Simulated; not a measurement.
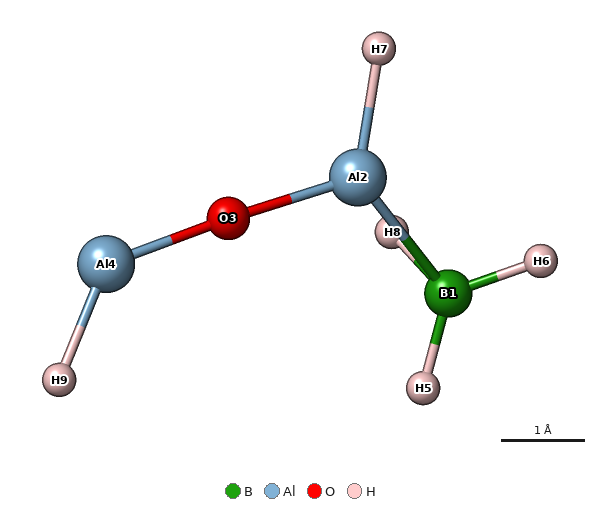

**Figure 1.** The input geometry (ball-and-stick view, seen at a tilt; atoms are numbered from 1 in the order of the input). Sticks mark near contacts. Bond lengths as drawn: Al–B 2.09 Å, Al–H 1.59 Å, Al–O 1.65 to 1.74 Å and B–H 1.19 to 1.26 Å.

## Al₂BH₅O: single-point calculation

The run: single-point calculation of Al₂BH₅O. Method and program: RKS PBE-D4/def2-TZVPP.

The geometry comes from this level: PBE0-D4/def2-TZVP.

### The input
```yaml
crystal:
  periodic: [false, false, false]
  atoms:
    - {symbol: B, position_ang: [-0.889099, 2.151745, 0.496089]}
    - {symbol: Al, position_ang: [0.771344, 0.906572, 0.731538]}
    - {symbol: O, position_ang: [0.691312, -0.635348, -0.060812]}
    - {symbol: Al, position_ang: [0.508192, -2.083195, -0.824176]}
    - {symbol: H, position_ang: [-1.725016, 1.944104, -0.329846]}
    - {symbol: H, position_ang: [-0.421729, 3.235979, 0.726541]}
    - {symbol: H, position_ang: [1.874893, 1.029898, 1.869000]}
    - {symbol: H, position_ang: [-0.967424, 1.422494, 1.518670]}
    - {symbol: H, position_ang: [-0.163122, -2.546271, -2.191249]}
basis:
  gaussian: {orbitals: def2-TZVPP}
hamiltonian: {xc: pbe, dispersion: d4}
```

Hardware: 2 threads of Arm Neoverse V2, 23 GiB of memory available, shared host.

Launch command:
```bash
dft run in.yaml --threads 2 --pin off --events-out ev --progress --plain --max-ram 4352MiB
```

### What the program printed
```
Functional definition: PBE
  name "PBE"
  cite "Perdew, Burke & Ernzerhof, Phys. Rev. Lett. 77, 3865 (1996) doi:10.1103/PhysRevLett.77.3865"
  parent pbe
  parameter kappa = 0.804
  parameter beta = 0.06672455060314922
  exchange = pbe_x(kappa = kappa, mu = beta*pi^2/3)
  correlation = pbe_c(beta = beta)
1153 factors; their error is unknown
mean field evaluation 1: about -15967.3442 eV, gradient 9.1e1 eV
mean field evaluation 2: about -15700.8175 eV, gradient 2.4e2 eV
mean field evaluation 4: about -15971.2700 eV, gradient 5.3e1 eV
mean field evaluation 8: about -15988.6564 eV, gradient 7.6e0 eV
mean field evaluation 16: about -15988.9615 eV, gradient 2.1e-2 eV
mean field -15988.96155236 eV, -587.5834993418 hartree, gradient 6.3e-5 eV, S^2 0.000000; 1 other end points of the search recorded, 0 dependent functions left out
reference -15988.96160671 eV, -587.5835013393 hartree; 22, 22 occupied and 194, 194 virtual orbitals, 1153 factors
Total energy: -15989.13173715 eV, -587.5897535173 hartree
```

### Key numbers

```json
{"quantity": "outcome", "value": "converged"}
{"quantity": "total energy", "value": "−15989.1317 eV"}
{"quantity": "mean-field energy", "value": "−15988.9616 eV"}
{"quantity": "dispersion energy", "value": "−0.1701 eV"}
{"quantity": "SCF solution under orbital rotations", "value": "stable"}
{"quantity": "wall time", "value": "4.3 s (CPU time 8.1 s)"}
{"quantity": "peak memory", "value": "0.24 GiB"}
```
